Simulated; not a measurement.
**Single-point calculation of Si5C**

The run: single-point calculation of Si5C (12 atoms in the cell). Method and program: DFT PBE, scalar-relativistic, plane waves, PAW, spin-polarised.

The structure was made by a generator, so it may or may not be a known phase. Figures and captions count atoms from 1; the log counts them from 0 in places.

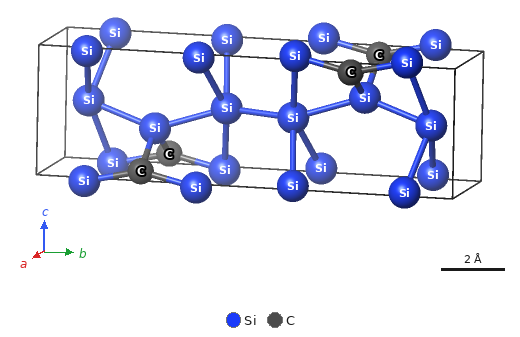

The input geometry (ball-and-stick view of the cell of the calculation, seen slightly off an axis). Near neighbours in the crystal (not all of them lie inside the picture): Si has 5 Si at 2.36 to 2.57 Å; Si has 1 C at 1.90 Å and 3 Si at 2.46 to 2.57 Å; Si has 2 C at 1.90 Å and 2 Si at 2.42 Å; C has 4 Si at 1.90 Å.

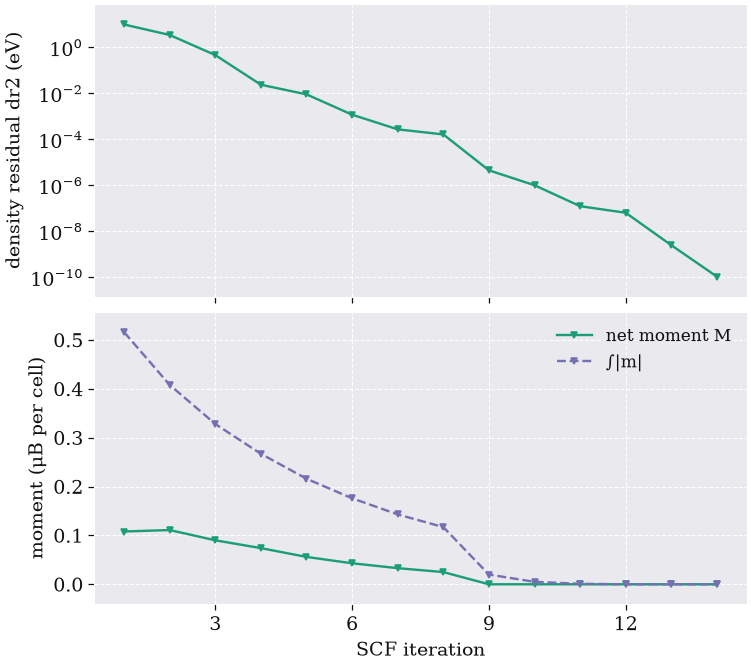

Convergence of the self-consistent field: density residual dr2 and magnetic moment against the SCF iteration. The residual falls at every step. The net moment goes from 0.1 to 0.0 μB per cell, and ∫|m| falls to zero.

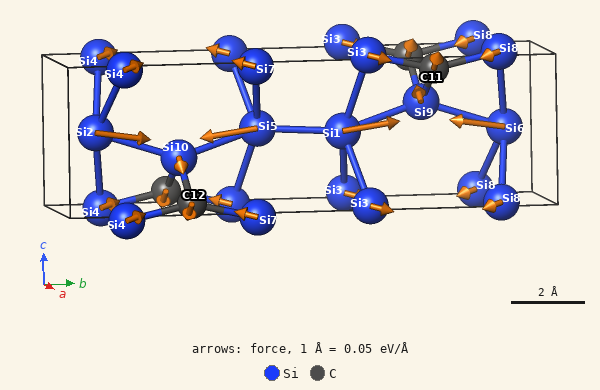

Forces on the atoms as orange arrows (ball-and-stick view of the cell of the calculation, seen slightly off an axis; atoms are numbered from 1 in the order of the input). The largest act on Si1, Si2, Si5, Si6 (0.08 eV/Å); C11, C12 (0.04 eV/Å); Si3, Si4, Si7, Si8, Si9, Si10 (0.04 eV/Å). The geometry is not a stationary point of this energy.

The input and output of the run follow.

## Input file
```yaml
crystal:
  lattice:
    - [3.0911994851, 0.0, 0.0]
    - [0.0, 13.8385599116, 0.0]
    - [-0.2798968577, 0.0, 4.1577186378]
  atoms:
    - { symbol: Si, position: [0.5603569733, 0.5841623448, 0.4884371737] }
    - { symbol: Si, position: [0.4396430267, 0.0841623448, 0.5115628263] }
    - { symbol: Si, position: [0.995844021, 0.6157093776, 0.0266438065] }
    - { symbol: Si, position: [0.004155979, 0.1157093776, 0.9733561935] }
    - { symbol: Si, position: [0.4396430267, 0.4158376552, 0.5115628263] }
    - { symbol: Si, position: [0.5603569733, 0.9158376552, 0.4884371737] }
    - { symbol: Si, position: [0.004155979, 0.3842906224, 0.9733561935] }
    - { symbol: Si, position: [0.995844021, 0.8842906224, 0.0266438065] }
    - { symbol: Si, position: [0.4820537584, 0.75, 0.6615887173] }
    - { symbol: Si, position: [0.5179462416, 0.25, 0.3384112827] }
    - { symbol: C, position: [0.005239984, 0.75, 0.9273297356], spin: 1.0 }
    - { symbol: C, position: [0.994760016, 0.25, 0.0726702644], spin: 1.0 }
basis:
  ecutwfc: 420
kpoints:
  mp_grid: { grid: [6, 2, 4] }
hamiltonian:
  xc: pbe
scf:
  occupations: { method: gaussian, width: 0.1 }
  lower_state_search: "off"
output:
  forces: true
  stress: true
  eigenvalues: true
  populations: true
magnetization:
  spin_polarized: true
```

Run as:
```bash
dft run input.yaml --threads 1 --pin off --max-ram 2560MiB --backend cpu --events-out ev --progress --plain --runs-dir out
```

## Output
```
Engine: dft, x86_64-unknown-linux-gnu
Pseudopotentials: kind: paw
Pseudopotential: Si, paw, valence charge 4, recommended cutoff 420 eV (normal), Si.paw
Pseudopotential: C, paw, valence charge 4, recommended cutoff 420 eV (normal), C.paw
Functional definition: PBE
  parameter kappa = 0.804
  parameter beta = 0.06672455060314922
  exchange = pbe_x(kappa = kappa, mu = beta*pi^2/3)
  correlation = pbe_c(beta = beta)
Crystal: 12 atoms, lattice volume = 177.858 Å³
Basis set: ecut = 420 eV, 3463 PW (Γ), exchange–correlation on 48×192×60 points (8 copies of the dense FFT grid, shifted against one another)
Bands: 37, of which v1, the nominal top of the filled ones, is band 24 counted from 1 (23 counted from 0)
Symmetry: 4 space group operations
Space group: P21/m (ITA 11), of the structure as read, at distance tolerance 5.6e-5 Å
Magnetic group: BNS 11.50 (UNI 57), of the structure as read, at distance tolerance 5.6e-5 Å
k-points: 28 of 48
Non-local potential: Si, projectors of the file, l = 0: 2, l = 1: 2, l = 2: 2
Non-local potential: C, projectors of the file, l = 0: 2, l = 1: 2, l = 2: 1
PAW form: soft (Blöchl's): semilocal exchange-correlation on the pseudo side does not see the compensation charge
PAW one-centre angular grid: Si, 110 points (default); XC on 64 Gauss nodes
PAW one-centre angular grid: C, 110 points (default); XC on 64 Gauss nodes
Initial density: superposition of atomic densities (chi_scale 0.1, normalization cell, long waves kept (reshape's long-wave potential 0.24 eV rms))
Starting moments: Σ|m| = 2 μB on 2 of 12 sites
Initial wavefunctions: pseudopotential atomic-orbital guess
Functional: x = pbe(κ = 0.804, μ = 0.2195149727645171), c = pbe(β = 0.06672455060314922)
SCF iter   1: F=—  HF=-6857.103043 eV  |F-HF|=—  |Δ(HF+E_count)|=         —  Δρ=4.57e-2 (↑2.48e-2 ↓4.57e-2)  dr2=9.82e0  dr2_m=4.23e-1  M=0.108 μB ∫|m|=0.516 μB  β_m=0.30  ethr=3.10e-3  ⟨swp⟩=7.3  Hψ=11038  notcnv=0  defer=22
preconditioner: auto → Kerker (q_TF=auto, 2.193 Å⁻¹)  [metal: Δε(μ)=0.062 eV  Ē_g=9.130 eV  σ=0.100 eV  W_gap=0.32  n_scr=28 (ndim 8)  ℏωp=19.3 eV  f_vac=0.000  D(μ)=2.81/eV (n_scr^D=12)]
spin=Collinear: Kerker preconditioning applied to the charge; magnetization (m = ρ↑ − ρ↓) channel mixes plain (no charge-response kernel on spin).
SCF iter   2: F=—  HF=-6855.754130 eV  |F-HF|=—  |Δ(HF+E_count)|=    1.35e0  Δρ=2.87e-2 (↑1.65e-2 ↓2.87e-2)  dr2=3.43e0  dr2_m=2.24e-1  M=0.111 μB ∫|m|=0.408 μB  β_m=0.30  ethr=3.10e-3  ⟨swp⟩=2.3  Hψ=4215  notcnv=0  defer=308
SCF iter   3: F=—  HF=-6855.120817 eV  |F-HF|=—  |Δ(HF+E_count)|=   6.33e-1  Δρ=1.35e-2 (↑1.35e-2 ↓1.07e-2)  dr2=4.59e-1  dr2_m=1.31e-1  M=0.090 μB ∫|m|=0.328 μB  β_m=0.30  ethr=3.10e-3  ⟨swp⟩=2.5  Hψ=3550  notcnv=0  defer=306
SCF iter   4: F=—  HF=-6855.101033 eV  |F-HF|=—  |Δ(HF+E_count)|=   1.98e-2  Δρ=7.22e-3 (↑6.46e-3 ↓7.22e-3)  dr2=2.35e-2  dr2_m=7.32e-2  M=0.074 μB ∫|m|=0.267 μB  β_m=0.30  ethr=9.56e-4  ⟨swp⟩=2.2  Hψ=3008  notcnv=0  defer=335
SCF iter   5: F=—  HF=-6855.131544 eV  |F-HF|=—  |Δ(HF+E_count)|=   3.05e-2  Δρ=5.33e-3 (↑5.20e-3 ↓5.33e-3)  dr2=8.96e-3  dr2_m=4.33e-2  M=0.056 μB ∫|m|=0.216 μB  β_m=0.30  ethr=4.90e-5  ⟨swp⟩=2.3  Hψ=3009  notcnv=0  defer=335
SCF iter   6: F=—  HF=-6855.149887 eV  |F-HF|=—  |Δ(HF+E_count)|=   1.83e-2  Δρ=4.10e-3 (↑3.90e-3 ↓4.10e-3)  dr2=1.17e-3  dr2_m=2.58e-2  M=0.043 μB ∫|m|=0.176 μB  β_m=0.30  ethr=1.87e-5  ⟨swp⟩=2.0  Hψ=3070  notcnv=0  defer=335
SCF iter   7: F=—  HF=-6855.159502 eV  |F-HF|=—  |Δ(HF+E_count)|=   9.62e-3  Δρ=3.11e-3 (↑3.08e-3 ↓3.11e-3)  dr2=2.69e-4  dr2_m=1.56e-2  M=0.033 μB ∫|m|=0.143 μB  β_m=0.30  ethr=2.44e-6  ⟨swp⟩=2.0  Hψ=3064  notcnv=0  defer=335
Mixer restart at iter 7: flushing history
spin-set hold released at iteration 7 (site moments contracting): the magnetisation degrees of freedom join the quasi-Newton model from the next iteration; the mixer history was flushed
SCF iter   8: F=—  HF=-6855.165586 eV  |F-HF|=—  |Δ(HF+E_count)|=   6.08e-3  Δρ=2.42e-3 (↑2.40e-3 ↓2.42e-3)  dr2=1.62e-4  dr2_m=9.45e-3  M=0.025 μB ∫|m|=0.117 μB  β_m=0.62  ethr=5.60e-7  ⟨swp⟩=2.0  Hψ=3078  notcnv=0  defer=335
SCF iter   9: F=—  HF=-6855.175111 eV  |F-HF|=—  |Δ(HF+E_count)|=   9.52e-3  Δρ=2.41e-4 (↑2.31e-4 ↓2.41e-4)  dr2=4.44e-6  dr2_m=9.05e-5  M=-0.000 μB ∫|m|=0.020 μB  β_m=0.82  ethr=3.38e-7  ⟨swp⟩=3.0  Hψ=4419  notcnv=0  defer=335
SCF iter  10: F=—  HF=-6855.175380 eV  |F-HF|=—  |Δ(HF+E_count)|=   2.69e-4  Δρ=5.15e-5 (↑5.15e-5 ↓5.11e-5)  dr2=9.97e-7  dr2_m=4.20e-6  M=-0.000 μB ∫|m|=0.005 μB  β_m=0.91  ethr=9.25e-9  ⟨swp⟩=3.1  Hψ=4762  notcnv=0  defer=335
SCF iter  11: F=—  HF=-6855.175391 eV  |F-HF|=—  |Δ(HF+E_count)|=   1.06e-5  Δρ=6.18e-6 (↑4.84e-6 ↓6.18e-6)  dr2=1.22e-7  dr2_m=3.17e-8  M=-0.000 μB ∫|m|=0.001 μB  β_m=0.96  ethr=2.08e-9  ⟨swp⟩=3.6  Hψ=4327  notcnv=0  defer=335
iter 12 did not close the SCF: its close was put off for a magnetic moment that had not settled (scf_convergence_deferred on its scf_iter line)
SCF iter  12: F=-6855.175391 eV  HF=-6855.175391 eV  |F-HF|=4.10e-8  |Δ(HF+E_count)|=   1.14e-7  Δρ=2.41e-6 (↑2.22e-6 ↓2.41e-6)  dr2=6.32e-8  dr2_m=2.55e-9  M=-0.000 μB ∫|m|=0.000 μB  β_m=0.92  ethr=2.08e-10  ⟨swp⟩=12.2  Hψ=11230  notcnv=0
iter 13 did not close the SCF: its close was put off for a magnetic moment that had not settled (scf_convergence_deferred on its scf_iter line)
SCF iter  13: F=-6855.175391 eV  HF=-6855.175391 eV  |F-HF|=5.18e-10  |Δ(HF+E_count)|=   2.69e-9  Δρ=5.30e-7 (↑5.30e-7 ↓3.88e-7)  dr2=2.45e-9  dr2_m=1.45e-10  M=-0.000 μB ∫|m|=0.000 μB  β_m=0.96  ethr=1.32e-10  ⟨swp⟩=2.0  Hψ=6084  notcnv=0
SCF iter  14: F=-6855.175391 eV  HF=-6855.175391 eV  |F-HF|=4.82e-11  |Δ(HF+E_count)|=  4.08e-10  Δρ=1.63e-7 (↑1.63e-7 ↓1.63e-7)  dr2=1.05e-10  dr2_m=3.57e-11  M=0.000 μB ∫|m|=0.000 μB  ethr=5.11e-12  ⟨swp⟩=1.0  Hψ=5273  notcnv=0
WARN: the starting moments were not kept: the SCF closed with an absolute magnetisation of 1.8e-5 μB, where they sum to 2 μB in size (2 sites). That is at most 0.1 of that sum. Measured as dr2_m measures the in/out step, that magnetisation stands 1.1e-11 eV from none, at or under the dr2_threshold of 1.0e-7 eV: it is no larger than a step whose dr2_m would equal this threshold. The system may hold no moment; this SCF shows only that its start led to no more than that. To try another start: raise the starting moments (crystal.atoms[].spin, magnetization.per_species, magnetization.initial_magnetization, or on a non-collinear deck that types none of these the spinor_matrix: blocks that start its atoms; where the total moment is fixed, keep their sum and leave initial_magnetization as it is; typed ones take the place of any that the run laid by itself, positive ones on a crystal's lanthanoids without a Hubbard term where scf.initial_density.shell_occupations: [] is typed) or, if the notice of its spin-set hold's release reads "site moments contracting" or "site moments show no strong build", lengthen the hold (scf.mixing.spin_hold: { on: { confirm: 4 } }). Each may lead to a state that holds a moment. A second SCF, from the converged charge density, with the starting moments and any scf.initial_density.shell_occupations laid on it anew, would have followed, and was not run: the deck does not ask for one (magnetization.retry_lost_moments is false, the default). To let it run, set magnetization.retry_lost_moments: true and run the deck again, where that key's refused combinations let it; where memory then withholds it, that run's warning says so.
SCF 1 converged in 14 iterations: F = -6855.175391 eV  dr2 = 1.05e-10
  greatest PAW one-centre occupation: 0.656 electrons in one spin orbital (limit 2), on the Si atom at site 7 (counted from 0), in its partial waves of l = 0
SCF converged after 14 iterations
Magnetization: 0.0000 μB (24.0000 up, 24.0000 down)
Absolute magnetization: 0.0000 μB (∫|ρ↑−ρ↓|, with the PAW one-centre terms)
Spin contamination: 0.0000 ħ² per cell (⟨S²⟩ above its minimum at these occupations)
Per-site moments (μB) at R_I (Å): [(-1.4578684573513307e-7, 0.9743499399376312), (-1.4578684569976198e-7, 0.9743499399376312), (1.9850082045954875e-7, 0.785630370983505), (1.9850082045298342e-7, 0.7856303709835046), (-1.457868457343219e-7, 0.9743499399376312), (-1.4578684574145704e-7, 0.9743499399376312), (1.9850082044906534e-7, 0.7856303709835046), (1.9850082043437673e-7, 0.785630370983505), (-2.925701332098077e-7, 0.7828018024478599), (-2.9257013319957783e-7, 0.78280180244786), (-1.1173968557883952e-6, 0.7828018024478599), (-1.1173968557548347e-6, 0.78280180244786)]
Free energy (F): -6855.175391 eV
Harris-Foulkes:  -6855.175391 eV  (|F-HF|=4.82e-11)
Internal energy: -6855.156937 eV  (E = F + TS)
E sigma→0 (E₀):  -6855.166164 eV
Entropy (-TS):   -0.018453 eV (-1.538 meV/atom)
Fermi energy:    8.961981 eV
--- Per-component energies (eV) ---
  E_band       = 141.145742
  E_kinetic    = 589.519145
  E_local      = -436.881562  (includes V_loc(G=0)·N_el)
  E_nonlocal   = 308.447137
  E_hartree    = 154.013500
  E_xc         = -652.845779
  E_vxc        = -593.198529  (∫ρ·V_xc dr)
  E_paw        = -5322.790483  (= ΣΔE_a)
  E_vpaw       = -34.767611  (= ΣTr[D̂ρ^β])
  E_aug_tail   = 0.000078  (compensation charges beyond the density's cutoff)
  E_ewald      = -1494.618974
  E_smearing   = -0.018453  (= −TS)
  E_closure    = 0.000000  (closes the sum)
  Σ components = -6855.175391   (vs F -6855.175391, Δ=0.00e0)
--- Forces (eV/Å), atoms counted from 1 ---
  atom   1  Si     0.00653609     0.08071955     0.01257626
  atom   2  Si    -0.00653609     0.08071955    -0.01257626
  atom   3  Si     0.01384340     0.03120084    -0.00776269
  atom   4  Si    -0.01384340     0.03120084     0.00776269
  atom   5  Si    -0.00653609    -0.08071955    -0.01257626
  atom   6  Si     0.00653609    -0.08071955     0.01257626
  atom   7  Si    -0.01384340    -0.03120084     0.00776269
  atom   8  Si     0.01384340    -0.03120084    -0.00776269
  atom   9  Si    -0.02730877    -0.00000000     0.02053673
  atom  10  Si     0.02730877     0.00000000    -0.02053673
  atom  11  C      0.02911391     0.00000000     0.02707996
  atom  12  C     -0.02911391    -0.00000000    -0.02707996
  max |Σ_I F_I| component: 6.94e-18 eV/Å
--- Stress (GPa, compression-positive) ---
        0.675313       0.000000      -0.354618
        0.000000      -0.187613       0.000000
       -0.354618       0.000000      -0.320125
  P = ⅓ Tr σ = 0.0559 GPa (0.559 kbar)
--- Band table (eV; the first three rows and the last of 56) ---
  k-point 0 ↑: bands = ["-6.2050", "-6.0959", "-3.7655", "-2.6122", "-2.3484", "-0.2636", "1.2351", "2.4571", "2.5189", "3.2982", "3.8687", "4.5347", "4.7965", "4.9231", "5.3507", "5.5395", "5.7225", "5.7433", "6.6162", "6.9607", "7.2183", "7.3867", "9.4770", "9.5989", "10.1246", "10.6559", "11.0158", "11.1033", "11.5801", "11.6200", "11.8557", "12.1820", "12.4554", "13.2034", "13.7169", "13.7458", "14.3671"]
  k-point 1 ↑: bands = ["-5.9456", "-5.8655", "-3.2700", "-2.2467", "-2.1361", "-0.8092", "0.3361", "0.8941", "1.5192", "1.7535", "2.9611", "3.1847", "5.0957", "5.2555", "5.7812", "5.8010", "6.1294", "6.2075", "7.2171", "8.2472", "8.6796", "9.1402", "10.2323", "10.5111", "10.8552", "11.0238", "11.3707", "11.4040", "11.7444", "12.1176", "12.3411", "12.3508", "12.7446", "13.2675", "13.9657", "14.0855", "14.1844"]
  k-point 2 ↑: bands = ["-5.6081", "-5.5910", "-2.3273", "-1.9566", "-1.6641", "-1.5660", "-1.0564", "-0.2321", "0.7840", "0.9840", "2.5504", "3.7163", "3.7249", "4.0919", "5.8699", "5.8793", "6.0047", "7.5364", "8.7430", "9.0692", "9.6449", "9.8381", "11.0504", "11.1519", "11.1872", "11.3821", "11.7346", "12.2318", "12.2444", "12.3339", "12.8307", "13.5381", "13.7818", "13.8072", "14.1557", "14.2656", "14.3330"]
  k-point 27 ↓: bands = ["-3.6794", "-3.6794", "-0.5726", "-0.5726", "0.6395", "0.6395", "1.2553", "1.2553", "2.0089", "2.0089", "2.4943", "2.4943", "3.2496", "3.2496", "3.4389", "3.4389", "4.5404", "4.5404", "5.3289", "5.3289", "5.7280", "5.7280", "5.8851", "5.8851", "7.3120", "7.3120", "9.4939", "9.4939", "11.1337", "11.1337", "11.6104", "11.6104", "13.8192", "13.8192", "14.2159", "14.2159", "14.5491"]
--- Löwdin populations: 12 sites ---
  site symbol       q [e]    m [muB]
     0     Si      3.9642    -0.0000
     1     Si      3.9642    -0.0000
     2     Si      3.7285     0.0000
     3     Si      3.7285     0.0000
     4     Si      3.9642    -0.0000
     5     Si      3.9642    -0.0000
     6     Si      3.7285     0.0000
     7     Si      3.7285     0.0000
     8     Si      3.3947    -0.0000
     9     Si      3.3947    -0.0000
    10      C      4.8731    -0.0000
    11      C      4.8731    -0.0000
  spilling = 0.014455 (of n_electrons = 48.000000)
```

## File populations.tsv
```
# site	symbol	l	j	q_up	q_dn
# orbitals = lowdin
# n_electrons = 48.000000
# spilling = 0.014455
0	Si	0_3S	-	0.630201	0.630201
0	Si	1_3P	-	1.351900	1.351900
1	Si	0_3S	-	0.630201	0.630201
1	Si	1_3P	-	1.351900	1.351900
2	Si	0_3S	-	0.651656	0.651656
2	Si	1_3P	-	1.212581	1.212580
3	Si	0_3S	-	0.651656	0.651656
3	Si	1_3P	-	1.212581	1.212580
4	Si	0_3S	-	0.630201	0.630201
4	Si	1_3P	-	1.351900	1.351900
5	Si	0_3S	-	0.630201	0.630201
5	Si	1_3P	-	1.351900	1.351900
6	Si	0_3S	-	0.651656	0.651656
6	Si	1_3P	-	1.212581	1.212580
7	Si	0_3S	-	0.651656	0.651656
7	Si	1_3P	-	1.212581	1.212580
8	Si	0_3S	-	0.570731	0.570731
8	Si	1_3P	-	1.126604	1.126604
9	Si	0_3S	-	0.570731	0.570731
9	Si	1_3P	-	1.126604	1.126604
10	C	0_2S	-	0.603671	0.603671
10	C	1_2P	-	1.832854	1.832855
11	C	0_2S	-	0.603671	0.603671
11	C	1_2P	-	1.832854	1.832855
```

## Summary

| quantity | value |
| --- | --- |
| outcome | converged |
| space group (tolerance 0.01 Å) | P2₁/m (11) |
| electrons treated | 48 |
| free energy | −6855.1754 eV |
| Fermi energy | 8.962 eV |
| gap on the k-point mesh | none (metallic) |
| net moment of the cell | 0.00 μB |
| integrated absolute moment | 0.00 μB |
| pressure | 0.06 GPa |
| largest force (length of the vector) | 0.082 eV/Å |
| hardware | 1 thread of AMD EPYC (Zen 5), 24 GiB of memory available, shared host |
| wall time | 13 s |
| peak memory | 0.65 GiB |

## Notes

The program warns: some starting moments were not kept.
